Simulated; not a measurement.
**HfO2 (P2_1/c): the host for defect calculations**

Aim: the runs on the perfect crystal HfO2 (P2_1/c) that a defect calculation needs first.

Method: plane-wave PAW DFT, PBEsol; relaxation of the host's cell and atoms; PAW set soft_1, in the first sound run; inputs show where later runs differ.

## (1) Set-up

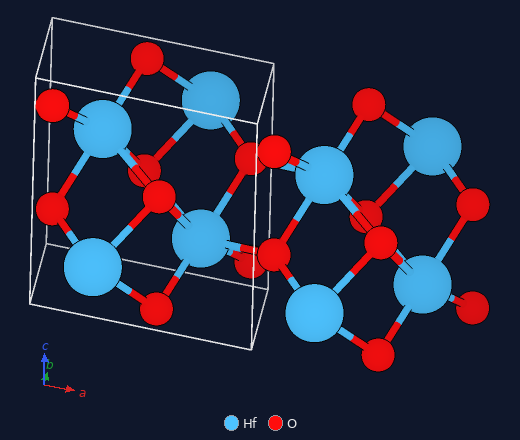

Start, viewed slightly off an axis; hafnium blue, oxygen red. 2×1×1 cells are drawn.

## (2) Host cell relaxation

Lattice and positions are set free, within the symmetry that the program keeps.

cell/input.yaml

```yaml
crystal:
  lattice:
    - [5.094175, 0.0, 0.0]
    - [0.0, 5.1506447, 0.0]
    - [-0.876169, 0.0, 5.2029535]
  atoms:
    - { symbol: Hf, position: [0.27613578, 0.45806468, 0.70790733] }
    - { symbol: Hf, position: [0.72386422, 0.95806468, 0.79209267] }
    - { symbol: Hf, position: [0.72386422, 0.54193532, 0.29209267] }
    - { symbol: Hf, position: [0.27613578, 0.04193532, 0.20790733] }
    - { symbol: O, position: [0.44799782, 0.74252595, 0.97857799] }
    - { symbol: O, position: [0.55200218, 0.24252595, 0.52142201] }
    - { symbol: O, position: [0.55200218, 0.25747405, 0.02142201] }
    - { symbol: O, position: [0.44799782, 0.75747405, 0.47857799] }
    - { symbol: O, position: [0.06836078, 0.33075888, 0.34625278] }
    - { symbol: O, position: [0.93163922, 0.83075888, 0.15374722] }
    - { symbol: O, position: [0.93163922, 0.66924112, 0.65374722] }
    - { symbol: O, position: [0.06836078, 0.16924112, 0.84625278] }
basis:
  ecutwfc: 420
  xc_grid: 2
hamiltonian:
  xc: pbesol
  pseudopotentials: { kind: paw, paw: { folder: soft_1 }, xc_functional: pbe }
kpoints:
  mp_grid: { grid: [6, 6, 6] }
scf:
  occupations: { method: fixed }
  max_iter: 100
relax:
  f_tol: 0.005
  max_steps: 60
  cell: {}
output:
  forces: true
  stress: true
checkpoint:
  write: "../cell.run"
  compress: false
  write_wavefunctions: false
  write_every: 100000
```

Started as:

```sh
$ dft run input.yaml --threads 32 --pin off --max-ram 84787MiB --backend cpu --events-out ev --progress --plain --runs-dir out
```

Numbers of over 12 decimals in the logs are rounded to 6 here.

Log:

```text
[... repeated set-up lines and file paths are left out, and long positions are rounded to six places ...]
Engine: dft, aarch64-unknown-linux-gnu
Pseudopotentials: kind: paw
Pseudopotential: Hf, paw, valence charge 26, recommended cutoff 420 eV (normal), soft_1/Hf.paw
Pseudopotential: O, paw, valence charge 6, recommended cutoff 420 eV (normal), soft_1/O.paw
Functional definition: PBEsol
  exchange = pbesol_x
  correlation = pbesol_c
Crystal: 12 atoms, lattice volume = 136.517 Å³
Basis set: ecut = 420 eV, 2677 PW (Γ), exchange–correlation on 72×72×72 points (8 copies of the dense FFT grid, shifted against one another)
Bands: 92, of which v1, the nominal top of the filled ones, is band 76 counted from 1 (75 counted from 0)
Symmetry: 4 space group operations
Space group: P21/c (ITA 14), of the structure as read, at distance tolerance 5.1e-5 Å
k-points: 80 of 216
Non-local potential: Hf, projectors of the file, l = 0: 3, l = 1: 2, l = 2: 2, l = 3: 3
Non-local potential: O, projectors of the file, l = 0: 2, l = 1: 2, l = 2: 1
PAW form: soft (Blöchl's): semilocal exchange-correlation on the pseudo side does not see the compensation charge
PAW frozen core: Hf, regenerated for the run's functional, and the local potential with it (the file was generated under x = pbe(κ = 0.804, μ = 0.219515), c = pbe(β = 0.066725))
PAW frozen core: O, regenerated for the run's functional, and the local potential with it (the file was generated under x = pbe(κ = 0.804, μ = 0.219515), c = pbe(β = 0.066725))
PAW one-centre angular grid: Hf, 590 points (default); XC on 64 Gauss nodes
PAW one-centre angular grid: O, 110 points (default); XC on 64 Gauss nodes
Initial density: superposition of atomic densities (chi_scale 0.1, normalization cell, long waves kept (reshape's long-wave potential 0.02 eV rms))
Initial wavefunctions: pseudopotential atomic-orbital guess
Functional: x = pbesol(κ = 0.804, μ = 0.123457), c = pbesol(β = 0.046)
SCF iter   1: F=—  HF=-66907.276322 eV  |Δ(HF+E_count)|=         —  Δρ=9.31e-2  dr2=9.67e0  Hψ=20105
preconditioner: auto → Resta (q_TF=auto, 2.778 Å⁻¹)  ε∞=4.9  [insulator: Δε(μ)=3.037 eV  Ē_g=19.248 eV  n_scr=48 (ndim 8)  ℏωp=38.1 eV  f_vac=0.007  ε∞_Penn≈4.9]
SCF iter   2: F=—  HF=-66905.037303 eV  |Δ(HF+E_count)|=    2.24e0  Δρ=4.19e-2  dr2=2.25e0  Hψ=14446
[...]
SCF iter  11: F=-66904.250994 eV  HF=-66904.250994 eV  |Δ(HF+E_count)|=   1.63e-7  Δρ=3.42e-6  dr2=1.66e-8  Hψ=30154
SCF 1 converged in 11 iterations: F = -66904.250994 eV  dr2 = 1.66e-8
  greatest PAW one-centre occupation: 0.999 electrons in one spin orbital (limit 2), on the Hf atom at site 2 (counted from 0), in its partial waves of l = 3
relax step   1: F+E_penalty+E_count = -66904.25099370 eV  Δ(F+E_penalty+E_count) = +0.000e0 eV  max|allowed force component| = 1.530e-1 eV/Å  Δτ_max = 0.0000 Å  P = +1.784 GPa  Ω = 136.517 Å³  (11 SCF iters, dr2 threshold 1.00e-7 eV, accepted)
[... the SCF cycles and remarks between the steps are left out from here to the last step ...]
relax step   2: F+E_penalty+E_count = -66904.25417460 eV  Δ(F+E_penalty+E_count) = -3.181e-3 eV  max|allowed force component| = 4.125e-2 eV/Å  Δτ_max = 0.0070 Å  P = -0.336 GPa  Ω = 137.526 Å³  energy of the carried Pulay correction = -3.512e-3 eV  (7 SCF iters, dr2 threshold 1.20e-6 eV, accepted)
relax step   3: F+E_penalty+E_count = -66904.25546794 eV  Δ(F+E_penalty+E_count) = -1.293e-3 eV  max|allowed force component| = 1.814e-2 eV/Å  Δτ_max = 0.0037 Å  P = -0.118 GPa  Ω = 137.425 Å³  energy of the carried Pulay correction = -3.160e-3 eV  (5 SCF iters, dr2 threshold 5.72e-7 eV, accepted)
relax step   4: F+E_penalty+E_count = -66904.25729885 eV  Δ(F+E_penalty+E_count) = -1.831e-3 eV  max|allowed force component| = 2.235e-2 eV/Å  Δτ_max = 0.0251 Å  P = -0.033 GPa  Ω = 137.240 Å³  energy of the carried Pulay correction = -2.517e-3 eV  (7 SCF iters, dr2 threshold 1.23e-7 eV, accepted)
relax step   5: F+E_penalty+E_count = -66904.25800261 eV  Δ(F+E_penalty+E_count) = -7.038e-4 eV  max|allowed force component| = 1.420e-2 eV/Å  Δτ_max = 0.0217 Å  P = -0.077 GPa  Ω = 137.121 Å³  energy of the carried Pulay correction = -2.105e-3 eV  (7 SCF iters, dr2 threshold 3.12e-8 eV, accepted)
relax step   6: F+E_penalty+E_count = -66904.25822769 eV  Δ(F+E_penalty+E_count) = -2.251e-4 eV  max|allowed force component| = 1.887e-3 eV/Å  Δτ_max = 0.0060 Å  P = +0.002 GPa  Ω = 137.124 Å³  energy of the carried Pulay correction = -2.117e-3 eV  (5 SCF iters, dr2 threshold 1.80e-7 eV, accepted)
[...]
iter 1 solved again at ethr=2.67e-8 eV; its pass at ethr=3.10e-3 eV (dr2=4.06e-5 eV) is discarded
SCF iter   1: F=—  HF=-66904.260320 eV  |Δ(HF+E_count)|=         —  Δρ=1.44e-4  dr2=9.45e-7  Hψ=44716
[...]
SCF iter   2: F=—  HF=-66904.260391 eV  |Δ(HF+E_count)|=   7.10e-5  Δρ=7.32e-5  dr2=2.96e-7  Hψ=12633
SCF iter   3: F=—  HF=-66904.260422 eV  |Δ(HF+E_count)|=   3.12e-5  Δρ=1.19e-5  dr2=4.74e-8  Hψ=10939
SCF iter   4: F=—  HF=-66904.260422 eV  |Δ(HF+E_count)|=   5.17e-7  Δρ=1.94e-6  dr2=3.22e-9  Hψ=11533
SCF iter   5: F=—  HF=-66904.260422 eV  |Δ(HF+E_count)|=   1.25e-8  Δρ=8.92e-7  dr2=1.12e-9  Hψ=12921
SCF iter   6: F=—  HF=-66904.260422 eV  |Δ(HF+E_count)|=   1.11e-9  Δρ=4.12e-7  dr2=1.80e-10  Hψ=8510
SCF iter   7: F=-66904.260422 eV  HF=-66904.260422 eV  |Δ(HF+E_count)|=  3.20e-10  Δρ=1.52e-7  dr2=1.99e-11  Hψ=28197
SCF 7 converged in 7 iterations: F = -66904.260422 eV  dr2 = 1.99e-11
relax step   7: F+E_penalty+E_count = -66904.26042248 eV  Δ(F+E_penalty+E_count) = -2.195e-3 eV  max|allowed force component| = 2.017e-3 eV/Å  Δτ_max = 0.0000 Å  P = +0.032 GPa  Ω = 137.124 Å³  stress off target by 4.59e-2 GPa  SCF on the basis re-selected at this cell (its energy is not comparable with the rows above)  (7 SCF iters)
basis re-selected at this cell: Δ(F+E_penalty+E_count) = -2.195e-3 eV, ΔP = +0.030 GPa vs the last step (what re-selecting the basis moved, of the pressure what is left beyond the Pulay correction that the steps carried, after the strain that the cell walked [...]
SCF converged after 7 iterations
Free energy (F): -66904.260422 eV
Harris-Foulkes:  -66904.260422 eV  (|F-HF|=1.46e-11)
Internal energy: -66904.260422 eV  (E = F + TS)
E sigma→0 (E₀):  -66904.260422 eV
Fermi energy:    12.995814 eV
--- Per-component energies (eV) ---
  E_band       = -157.874554
  E_kinetic    = 2971.047470
  E_local      = -29481.912859  (includes V_loc(G=0)·N_el)
  E_nonlocal   = 705.731295
  E_hartree    = 14002.749980
  E_xc         = -1623.480972
  E_vxc        = -1743.989866  (∫ρ·V_xc dr)
  E_paw        = -31573.299689  (= ΣΔE_a)
  E_vpaw       = -614.256730  (= ΣTr[D̂ρ^β])
  E_aug_tail   = 0.006528  (compensation charges beyond the density's cutoff)
  E_ewald      = -21910.388703
  E_core_change = 5.286528  (= ΣΔE_core)
  E_smearing   = -0.000000  (= −TS)
  E_closure    = 0.000000  (closes the sum)
  Σ components = -66904.260422   (vs F -66904.260422, Δ=0.00e0)
--- Forces (eV/Å), atoms counted from 1 ---
  atom   1  Hf     0.00005037     0.00201716    -0.00041454
  atom   2  Hf    -0.00005037     0.00201716     0.00041454
  atom   3  Hf    -0.00005037    -0.00201716     0.00041454
  atom   4  Hf     0.00005037    -0.00201716    -0.00041454
  atom   5  O     -0.00093199     0.00022861     0.00002958
  atom   6  O      0.00093199     0.00022861    -0.00002958
  [... 6 more lines of this table ...]
  max |Σ_I F_I| component: 0.00e0 eV/Å
--- Stress (GPa, compression-positive) ---
        0.027246       0.000000      -0.005409
        0.000000       0.045878       0.000000
       -0.005409       0.000000       0.022463
  P = ⅓ Tr σ = 0.0319 GPa (0.319 kbar)
--- Relaxed structure (6 steps of the walk, 6 accepted, 1 SCFs on fresh bases) ---
  F+E_penalty+E_count = -66904.26042248 eV   max|allowed force component| = 2.017e-3 eV/Å   (the final SCF, on the basis selected at the relaxed cell)
  cell:  # Å, volume = 137.1243 Å³
    - [5.096062, 0.0, -0.00164836]
    - [0.0, 5.177531, 0.0]
    - [-0.878177, 0.0, 5.197337]
  atoms:
    - { symbol: Hf, position: [0.277155, 0.457022, 0.708187] }
    - { symbol: Hf, position: [0.722845, 0.957022, 0.791813] }
    - { symbol: Hf, position: [0.722845, 0.542978, 0.291813] }
    - { symbol: Hf, position: [0.277155, 0.042978, 0.208187] }
    - { symbol: O, position: [0.447132, 0.741797, 0.980022] }
    - { symbol: O, position: [0.552868, 0.241797, 0.519978] }
  [... 6 more lines of this table ...]
```

Run time: 23 s. Hardware: 32 threads of Arm Neoverse V2, shared host; peak memory 2 GiB.

The steps of the relaxation:

```tsv
step	energy less that of the first step (eV)	largest force component (eV/Å)	pressure (GPa)	volume (Å³)
1	0.0000	0.1530	1.78	136.52
2	-0.0032	0.0412	-0.34	137.53
3	-0.0045	0.0181	-0.12	137.42
4	-0.0063	0.0223	-0.03	137.24
5	-0.0070	0.0142	-0.08	137.12
6	-0.0072	0.0019	0.00	137.12
7*	-0.0094	0.0020	0.03	137.12
```

Relaxation steps marked * repeat the geometry before them on a plane-wave basis chosen anew for their cell, so energy and pressure can jump there.

The run keeps the 4 symmetry operations that it works with, so distortions that break them were not tested.

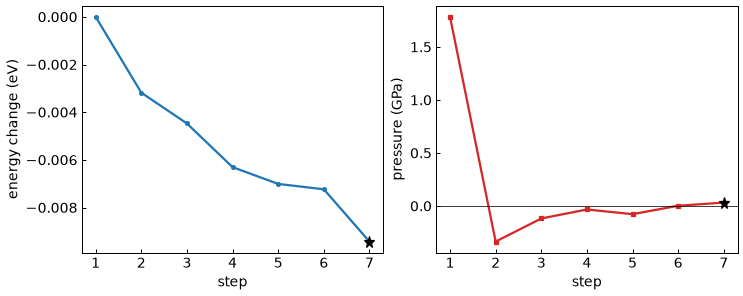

Energy and pressure along the relaxation. Stars mark steps on a basis chosen anew.

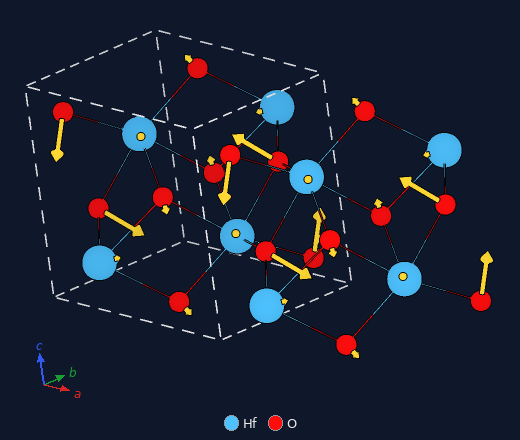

Displacements in the relaxation, exaggerated, measured against the changing cell; the longest in the cell stands for 0.05 Å. 2×1×1 cells are drawn.

```tsv
cell as run	before	after	change
a (Å)	5.094	5.096	+0.0 %
b (Å)	5.151	5.178	+0.5 %
c (Å)	5.276	5.271	-0.1 %
β (°)	99.56	99.61	+0.1 %
volume (Å³/atom)	11.38	11.43	+0.4 %
```

The atoms that moved most (Å, as changes of fractional coordinates times the final cell):

```tsv
atom	dx	dy	dz	length
O10	-0.020	0.035	0.028	0.049
O11	-0.020	-0.035	0.028	0.049
O9	0.020	0.035	-0.028	0.049
O12	0.020	-0.035	-0.028	0.049
O8	-0.006	0.004	0.007	0.010
O5	-0.006	-0.004	0.007	0.010
O7	0.006	0.004	-0.007	0.010
O6	0.006	-0.004	-0.007	0.010
```

Numbers from this step:

- pressure: 0.03186 GPa

The relaxation ends with a largest force component of 0.0020 eV/Å and a pressure of 0.03 GPa.

## (3) Dielectric tensors of the host

The response to a uniform electric field gives the electronic dielectric tensor.

This step: plane-wave PAW DFPT, PBEsol; dielectric tensors, Born charges and zone-centre modes of the host; PAW set soft_1.

eps/input.yaml

```yaml
crystal:
  lattice:
    - [5.0960620715, 0.0, -0.0016483557]
    - [0.0, 5.1775305436, 0.0]
    - [-0.8781771194, 0.0, 5.1973371285]
  atoms:
    - { symbol: Hf, position: [0.2771546276, 0.4570220761, 0.7081870593] }
    - { symbol: Hf, position: [0.7228453724, 0.9570220761, 0.7918129407] }
    - { symbol: Hf, position: [0.7228453724, 0.5429779239, 0.2918129407] }
    - { symbol: Hf, position: [0.2771546276, 0.0429779239, 0.2081870593] }
    - { symbol: O, position: [0.447131741, 0.7417965992, 0.9800218393] }
    - { symbol: O, position: [0.552868259, 0.2417965992, 0.5199781607] }
    - { symbol: O, position: [0.552868259, 0.2582034008, 0.0199781607] }
    - { symbol: O, position: [0.447131741, 0.7582034008, 0.4800218393] }
    - { symbol: O, position: [0.0712950624, 0.3374659056, 0.3407824343] }
    - { symbol: O, position: [0.9287049376, 0.8374659056, 0.1592175657] }
    - { symbol: O, position: [0.9287049376, 0.6625340944, 0.6592175657] }
    - { symbol: O, position: [0.0712950624, 0.1625340944, 0.8407824343] }
basis:
  ecutwfc: 420
hamiltonian:
  xc: pbesol
  pseudopotentials: { kind: paw, paw: { folder: soft_1 }, xc_functional: pbe }
kpoints:
  mp_grid: { grid: [5, 5, 5] }
scf:
  occupations: { method: fixed }
  max_iter: 100
phonons:
  method: dfpt
  dielectric: true
  rigid_motions: translations
```

Log:

```text
[...]
Crystal: 12 atoms, lattice volume = 137.124 Å³
Basis set: ecut = 420 eV, 2689 PW (Γ), exchange–correlation on 72×72×72 points (8 copies of the dense FFT grid, shifted against one another)
Bands: 92, of which v1, the nominal top of the filled ones, is band 76 counted from 1 (75 counted from 0)
Symmetry: 4 space group operations
k-points: 63 of 125 (irreducible under 1 space group operation, time reversal used)
[...]
SCF iter   1: F=—  HF=-66907.278318 eV  |Δ(HF+E_count)|=         —  Δρ=9.33e-2  dr2=9.75e0  Hψ=16207
[...]
SCF iter   2: F=—  HF=-66905.030894 eV  |Δ(HF+E_count)|=    2.25e0  Δρ=4.16e-2  dr2=2.23e0  Hψ=11585
[...]
SCF iter  15: F=-66904.260385 eV  HF=-66904.260385 eV  |Δ(HF+E_count)|=  1.46e-11  Δρ=7.68e-8  dr2=6.46e-12  Hψ=32998
SCF 1 converged in 15 iterations: F = -66904.260385 eV  dr2 = 6.46e-12
[...]
NSCF: frozen V_eff on 9 k-points
DFPT response loops at Γ: preconditioner auto → Resta (q_TF=auto, 2.776 Å⁻¹)  ε∞=3.9 (no band partly filled); β = 1.00, the filter's whole step (`scf.mixing.beta` (0.50) is not read by the response loops at its default; [...]
── the response to a field inside a basis, on 6×6×6 k-points: an SCF that follows is theirs, and a resumed run solves both again ──
Bands: 77, of which v1, the nominal top of the filled ones, is band 76 counted from 1 (75 counted from 0)
k-points: 54 of 216
[...]
Eigensolver: Dense (54 Hₖ)
SCF iter   1: F=—  HF=-66903.978605 eV  |Δ(HF+E_count)|=         —  Δρ=5.73e-4  dr2=1.10e-4
[...]
SCF iter   5: F=-66903.978636 eV  HF=-66903.978636 eV  |Δ(HF+E_count)|=   2.36e-7  Δρ=9.53e-6  dr2=8.54e-8
SCF 1 converged in 5 iterations: F = -66903.978636 eV  dr2 = 8.54e-8
[...]
SCF converged after 15 iterations
[...]
246.25      1             0.2715
        249.50      1             0.0000
        249.86      1            16.8963
        309.66      1            63.3043
        324.39      1             0.0000
        325.38      1             0.0000
        331.22      1            26.1863
        343.08      1            36.8957
        376.31      1             0.0000
        385.35      1            42.3848
        390.98      1             0.0000
        400.53      1            28.4732
        482.18      1             0.0000
        489.64      1            13.4309
        500.51      1             0.0000
        501.82      1            19.8667
        537.93      1             0.0000
        557.07      1             0.0000
        591.46      1            13.4932
        617.07      1             0.0000
        641.22      1             0.0456
        651.68      1             0.0000
        718.58      1            15.6007
        755.51      1             0.0000
  optical modes at Γ + LO–TO along q̂ = [1.0000, 0.0000, 0.0000]:
      ω (cm⁻¹)  modes    IR ((D/Å)²/amu)
        116.31      1             0.0000
        126.95      1             0.0000
        129.57      1             0.0373
        130.17      1             0.0000
        143.74      1             0.0000
        162.96      1             0.0000
        179.02      1             0.8567
        238.21      1             0.0000
        244.96      1             5.4523
        246.95      1             1.3761
        249.50      1             0.0000
        249.86      1            16.8963
        324.39      1             0.0000
        325.38      1             0.0000
        331.04      1            22.1609
        343.08      1            36.8957
[...]
optical modes at Γ + LO–TO along q̂ = [0.0000, 1.0000, 0.0000]:
      ω (cm⁻¹)  modes    IR ((D/Å)²/amu)
[...]
optical modes at Γ + LO–TO along q̂ = [0.0000, 0.0000, 1.0000]:
      ω (cm⁻¹)  modes    IR ((D/Å)²/amu)
[...]
489.64      1            13.4309
        495.90      1            19.6809
        500.51      1             0.0000
        537.93      1             0.0000
        557.07      1             0.0000
        591.46      1            13.4932
        617.07      1             0.0000
        632.38      1            77.0506
        641.22      1             0.0456
        651.68      1             0.0000
        720.98      1            18.0888
        755.51      1             0.0000
```

It took 2.6 min on 32 threads; peak memory 4.8 GiB.

Reading the cycles: dr2 is the Hartree energy of the density residual (eV), the measure of convergence; HF is the Harris–Foulkes estimate of the energy, which meets the free energy F at convergence.

Electronic dielectric tensor:

```
5.04 0.00 0.14
0.00 5.07 0.00
0.14 0.00 4.75
```

Static dielectric tensor:

```
20.65  0.00  1.35
 0.00 18.84  0.00
 1.35  0.00 15.26
```

The principal values of the electronic dielectric tensor are 4.69, 5.07 and 5.10. The principal values of the static dielectric tensor are 14.94, 18.84 and 20.97.

[end of part 1 of 2]

[Logs are printed without paths, hosts, clocks, repeated set-up lines and the standing remarks that a program may print on its own settings, such as how far it seeks lower states.]

[Hosts, paths, dates, database ids (printed as entryN), source tags and the programs' standing remarks are cut or masked in the printed files.]

[Runs of the host that timed out are not shown.]

[For some hosts the program warned that the k-mesh of the response run may be too coarse for force constants and the static dielectric constant; such warnings are not always shown.]
